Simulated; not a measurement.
# The substitutional impurity I_Se in CdSe (P6_3mc) at charge −1, part 2 of 2

Wanted: the geometry of I_Se at charge −1 in CdSe (P6_3mc), and the states that it brings. We take a cell of 72 host atoms with 1 Se taken out and 1 I put in.

Plane-wave PAW DFT, r2SCAN; relaxation and single points of a defect supercell at fixed charge in a uniform background.

So far: The structure; Geometry, r2SCAN.

### Step 3. Single point

Level of this step: plane-wave PAW DFT, r2SCAN; single point of a charged defect supercell on the structure relaxed with r2SCAN; PAW set soft_1.

Defect states can disperse in a cell of this size, so the energy is taken again at a 2×2×2 shifted mesh, on the relaxed structure. This run also reports how far each state near the gap is spread.

The sampling is now a 2×2×2 shifted mesh.

File qm1.point/input.yaml:

```yaml
crystal:
  checkpoint: "../qm1.relax.run"
  host: checkpoint
total_charge: -1
basis:
  ecutwfc: 500
  xc_grid: 2
hamiltonian:
  xc: r2scan
  pseudopotentials: { kind: paw, paw: { folder: soft_1 } }
kpoints:
  mp_grid: { grid: [2, 2, 2], shift: [0.5, 0.5, 0.5] }
scf:
  occupations: { method: fermi_dirac, width: 0.01 }
  max_iter: 100
output:
  forces: true
  eigenvalues: true
  charged_corrections:
    epsilon: [8.02, 8.02, 8.09]
    static_epsilon: [11.43, 11.43, 12.09]
    defect_position: [0.555556, 0.444444, 0.437971]
  eigenstates: { localisation: true }
  populations: true
  band_densities: [{ bands: [v1, v1] }, { bands: [c1, c1] }]
  write_density: true
  write_potential: true
  volumetric_format: npy
  elf: true
checkpoint:
  read: "../qm1.relax.run"
  write: "../qm1.point.run"
  compress: false
  write_wavefunctions: false
  write_every: 100000
```

The run is started by

```console
dft run input.yaml --threads 6 --pin off --max-ram 37683MiB --backend cuda --events-out ev --progress --plain --runs-dir out
```

Numbers of over 12 decimals in the logs are rounded to 6 here.

The program printed:

```text
[...]
crystal.checkpoint: the structure is that of <dir>, a `relax` run, at its step 5: its result, under r2scan at a charge of -1 e; 72 atoms read, 0 with a starting moment; crystal.structure_sha256 for this input is
[...]
GPU FFT provider: cuFFT
GPU libraries: cuBLAS 13.8.2, cuFFT 12.4.0, cuSOLVER 12.3.4
Crystal: 72 atoms, lattice volume = 2079.577 Å³
Basis set: ecut = 500 eV, 52785 PW (Γ), exchange–correlation on 192×192×216 points (8 copies of the dense FFT grid, shifted against one another)
Bands: 779, of which v1, the nominal top of the filled ones, is band 649 counted from 1 (648 counted from 0)
Symmetry: 1 space group operations
[...]
k-points: 4 of 8 (time reversal used)
[...]
Stability of the state it starts from, as read at its close in the unpolarized treatment: not read negative (Ritz values of 1 − χ₀K, real part plus size of imaginary part, from 0.92 to 1.4, by its mixing steps under no symmetry)
[...]
GPU buffer pool allocated for 995328 grid points (all kernels)
[...]
SCF iter   7: F=-496964.600386 eV  HF=-496964.600386 eV  |F-HF|=2.39e-9  |Δ(HF+E_count)|=   1.66e-8  Δρ=8.13e-7  dr2=1.76e-8  dr2_τ=4.15e-10  ethr=7.70e-12  ⟨swp⟩=13.5  Hψ=25265  notcnv=0
SCF 1 converged in 7 iterations: F = -496964.600386 eV  dr2 = 1.76e-8
[...]
SCF converged after 7 iterations
Free energy (F): -496964.600386 eV
[...]
Internal energy: -496964.600386 eV  (E = F + TS)
E sigma→0 (E₀):  -496964.600386 eV
Fermi energy:    9.236597 eV
[...]
--- Forces (eV/Å), atoms counted from 1 ---
  atom   1  Cd     0.01481380    -0.01959851     0.02000286
  atom   2  Cd    -0.02307488     0.00050256     0.01507354
  [... 1 atom left out ...]
  atom   4  Se    -0.00759066     0.00669996    -0.00603656
  [... 23 atoms left out ...]
  atom  28  Se    -0.01759280     0.01379849    -0.01151784
  atom  29  Cd     0.01943214    -0.03140345     0.01097097
  [... 4 atoms left out ...]
  atom  34  Cd    -0.01813839     0.01319703     0.01338006
  [... 1 atom left out ...]
  atom  36  I      0.00164655     0.02221671    -0.01687178
  atom  37  Cd     0.01050731     0.00236253     0.01238850
  [... 6 atoms left out ...]
  atom  44  Se    -0.01977510    -0.00269772    -0.01108411
  [... 15 atoms left out ...]
  atom  60  Se    -0.01384477     0.01689267    -0.00513309
  atom  61  Cd     0.00071201    -0.01465315    -0.00214337
  [... 6 atoms left out ...]
  atom  68  Se     0.00253471     0.01096750     0.00188194
  [... 4 atoms left out ...]
  max |Σ_I F_I| component: 5.10e-3 eV/Å
[...]
F Makov-Payne    = n/a  (the rows are of the electrons' constant alone; dft place-levels tells what screens the charge)
[...]
--- Band table (eV) ---
[...]
[... further k-points left out ...]
--- Löwdin populations: 72 sites ---
  site symbol       q [e]
     0     Cd     18.7603
     1     Cd     18.7636
  [... 1 atom left out ...]
     3     Se     17.0935
  [... 23 atoms left out ...]
    27     Se     17.0944
    28     Cd     18.7943
  [... 4 atoms left out ...]
    33     Cd     18.7900
  [... 1 atom left out ...]
    35      I     17.5694
    36     Cd     18.7942
  [... 6 atoms left out ...]
    43     Se     17.0941
  [... 15 atoms left out ...]
    59     Se     17.0937
    60     Cd     18.7964
  [... 6 atoms left out ...]
    67     Se     17.0931
  [... 4 atoms left out ...]
  spilling = 0.004919 (of n_electrons = 1298.000000)
--- Band densities, each state counted as filled ---
  window                                       electrons  max residual (eV)  cut levels
  bands: [v1, v1]                               2.000000             2.6e-9           0
  bands: [c1, c1]                               2.000000             2.9e-4           0
```

Elapsed: 33 s, on 1 × NVIDIA H100 80GB HBM3 with 6 threads of AMD EPYC 7R13 (Zen 3), shared host; peak memory 6.3 GiB.

Reading the cycles: dr2 is the Hartree energy of the density residual (eV), the measure of convergence; HF is the Harris–Foulkes estimate of the energy, which meets the free energy F at convergence.

Under r2SCAN at a 2×2×2 shifted mesh the largest force component on this structure is 0.03 eV/Å.

States next to the filling edge at the first k-point, on the run's own zero (eigenstates.tsv). The participation number counts the atoms that a state is spread over, of 72; bands count from 0.

| spin | band | energy (eV) | occupation | participation | largest share on | share |
| --- | --- | --- | --- | --- | --- | --- |
| both | 643 | 6.279 | 2.00 | 43.6 | Se32 | 0.05 |
| both | 644 | 6.290 | 2.00 | 48.4 | Se16 | 0.04 |
| both | 645 | 6.304 | 2.00 | 43.4 | Se32 | 0.04 |
| both | 646 | 6.446 | 2.00 | 48.2 | Se20 | 0.03 |
| both | 647 | 6.494 | 2.00 | 47.2 | Se24 | 0.04 |
| both | 648 | 8.997 | 2.00 | 71.4 | Cd38 | 0.02 |
| both | 649 | 9.552 | 0.00 | 55.9 | Cd29 | 0.04 |
| both | 650 | 9.578 | 0.00 | 59.5 | Cd37 | 0.03 |
| both | 651 | 9.834 | 0.00 | 65.1 | Cd34 | 0.04 |
| both | 652 | 9.960 | 0.00 | 61.8 | Cd34 | 0.03 |
| both | 653 | 9.980 | 0.00 | 55.3 | Cd61 | 0.06 |

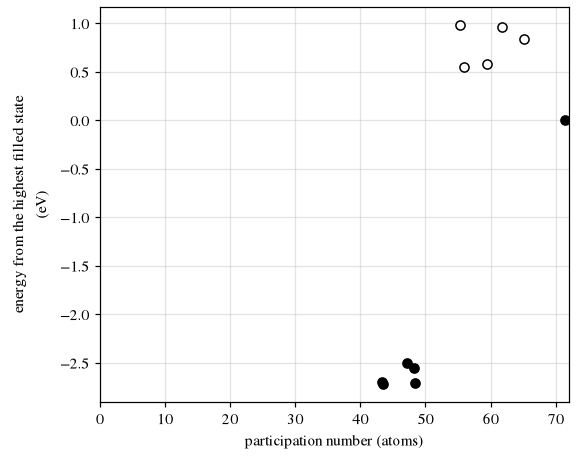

States next to the filling edge at the first k-point: energy against spread. Filled marks are occupied, open marks empty.

Under r2SCAN at the first k-point of a 2×2×2 shifted mesh, the highest filled state is spread over 71 of 72 atoms, and the lowest empty one, 0.55 eV above it, is spread over 56 of 72 atoms.

Löwdin populations of the atoms near the centre, and their excess over far atoms of the same element, which can also hold differences between inequivalent host sites (the log counts sites from 0):

| atom | distance from the centre (Å) | electrons | excess |
| --- | --- | --- | --- |
| I36 | 0.02 | 17.569 | - |
| Cd29 | 2.99 | 18.794 | 0.030 |
| Cd37 | 3.01 | 18.794 | 0.030 |
| Cd61 | 3.01 | 18.796 | 0.033 |
| Cd34 | 3.06 | 18.790 | 0.026 |
| Se68 | 4.36 | 17.093 | -0.007 |
| Se28 | 4.36 | 17.094 | -0.005 |
| Se60 | 4.37 | 17.094 | -0.006 |

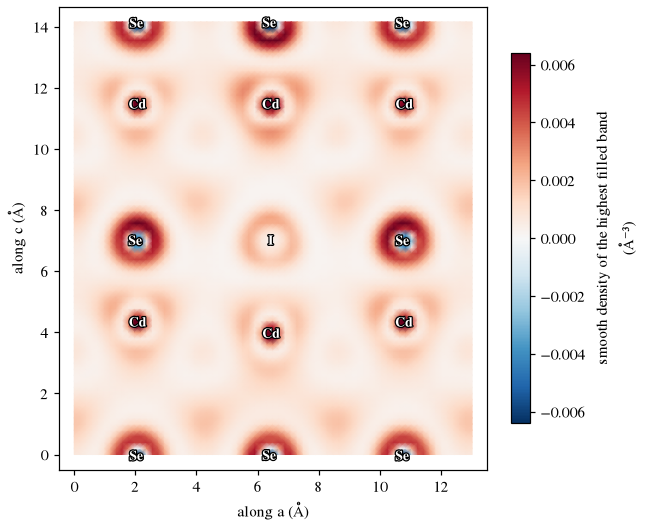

Smooth density of the highest filled band in the ac plane at fractional y = 0.444, through the centre, with atoms of Cd and Se and I within 0.45 Å of it.

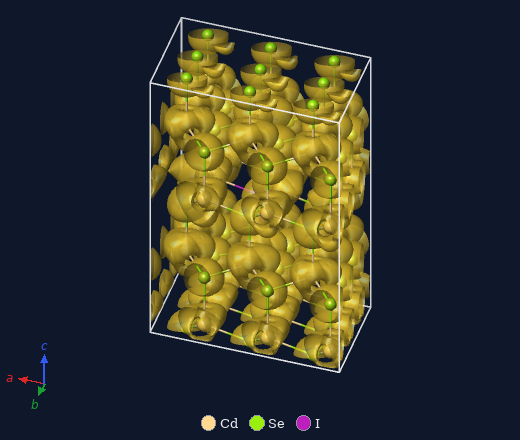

Surfaces of smooth density of the highest filled band = ±0.0013 Å⁻³, which hold about 50 % of the integral of its size. The two colours are the two signs.

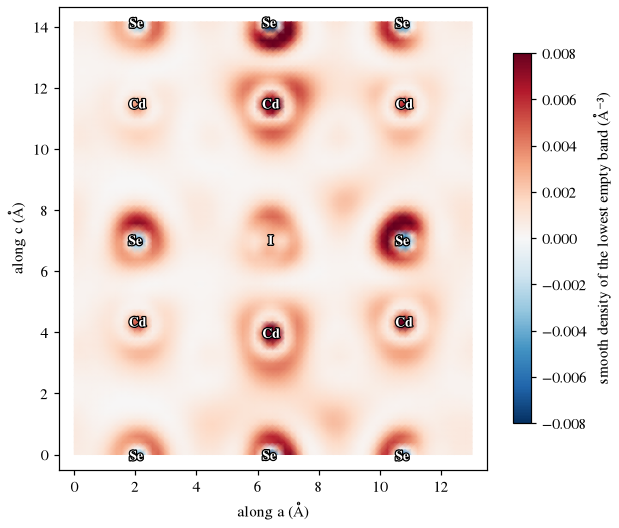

Smooth density of the lowest empty band in the ac plane at fractional y = 0.444, through the centre, with atoms of Cd and Se and I within 0.45 Å of it.

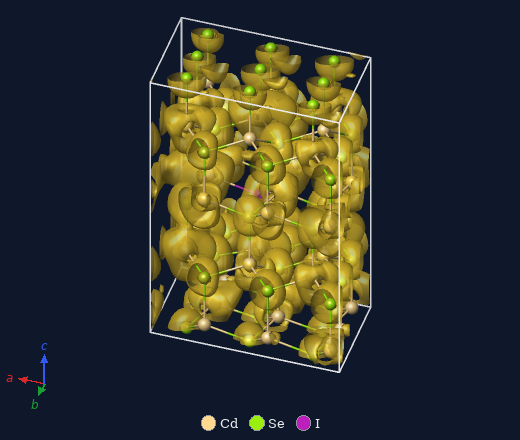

Surfaces of smooth density of the lowest empty band = ±0.0014 Å⁻³, which hold about 50 % of the integral of its size. The two colours are the two signs.

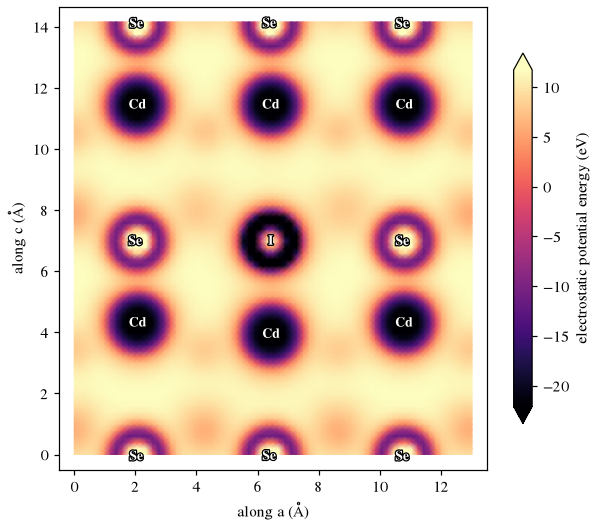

Electrostatic potential energy in the ac plane at fractional y = 0.444, through the centre, with atoms of Cd and Se and I within 0.45 Å of it. With pseudopotentials it is smooth inside the atoms' cores, unlike the true potential.

From the caveats of place-levels on the r2SCAN run of this state at a 2×2×2 shifted mesh, each cut to its opening words:

- charge −1: it parts from the run at its places by a charge that spreads by about 5.4 Å along one vector (2 Å or more is wide), by its potential at epsilon [8.02, 8.02, [...]
- charge −1: a band-filling correction moves a carrier to the host's band edge, which changes its energy by -1.823 eV
- charge −1: its alignment with the host at atomic sites is doubtful: the mean over the far sites moves by -0.0589 eV from their farther parts to their nearer, more than [...]
- charge −1: its displacements don't fall off away from the defect: farther atoms stand 0.017 Å off the host's places

### Step 4. What came out

```json
{
  "charge": "−1",
  "total moment": "none, the run has no spin polarisation",
  "energy gained in the first finished relaxation of this state as set up": "1.82 eV, from the randomly displaced start",
  "largest displacement from the ideal sites": "0.40 Å",
  "neighbours of I36": "Cd 3.00, Cd 3.01, Cd 3.02, Cd 3.05, Se 4.36, Se 4.36, Se 4.36, Se 4.37, Se 4.37, Se 4.37, Se 4.37, Se 4.38, Se 4.38, Se 4.40 Å",
  "move of I36 off its site": "0.02 Å",
  "highest filled state at the first k-point": "spread over 71 of 72 atoms",
  "lowest empty state at the first k-point": "0.55 eV above it, spread over 56 of 72 atoms"
}
```

**Reading.** At charge −1 the cell relaxes by 1.82 eV from its start (a figure that depends in part on that start) in its first finished relaxation; after the last one (r2SCAN) atoms stand up to 0.40 Å from the ideal sites; at the first k-point the highest filled state is spread over 71 of 72 atoms and the lowest empty one lies 0.55 eV above it. place-levels (r2SCAN) holds charge −1 at 0 μB (lowest) and 2 μB (0.74 eV over the lowest), and puts (0/−1) at 1.11 eV (with band filling) (no change of the lowest state) above the valence top, with a gap of 1.10 eV. The energy fell by 1.818 eV from the randomly displaced start; against the sites as typed, Cd34 ends farthest off, by 0.40 Å, once the mean shift is taken out. Against a neutral run at the same places, place-levels reads the difference in charge as wide (5.45 Å where it is widest against the cell, wide from 1.95 Å); the carrier so read can be that of either run. Under r2SCAN at a 2×2×2 shifted mesh, the place-levels run that reads this state adds a band-filling term of -1.82 eV, which it does where it finds carriers beyond a band edge of the host. Keep in mind: r2SCAN makes the gap too small and tends to spread out bound carriers; spin–orbit coupling, which can matter with heavy atoms, is left out.

[Logs are printed without paths, hosts, clocks, repeated set-up lines and the standing remarks that a program may print on its own settings, such as how far it seeks lower states.]

[Hosts, paths, dates, database ids (printed as entryN), source tags and the programs' standing remarks are cut or masked in the printed files.]

[A defect's name tells the site on which it was built; relaxed atoms can leave that site.]

[For some hosts the program warned that the k-mesh of the response run may be too coarse for force constants and the static dielectric constant; such warnings are not shown here.]
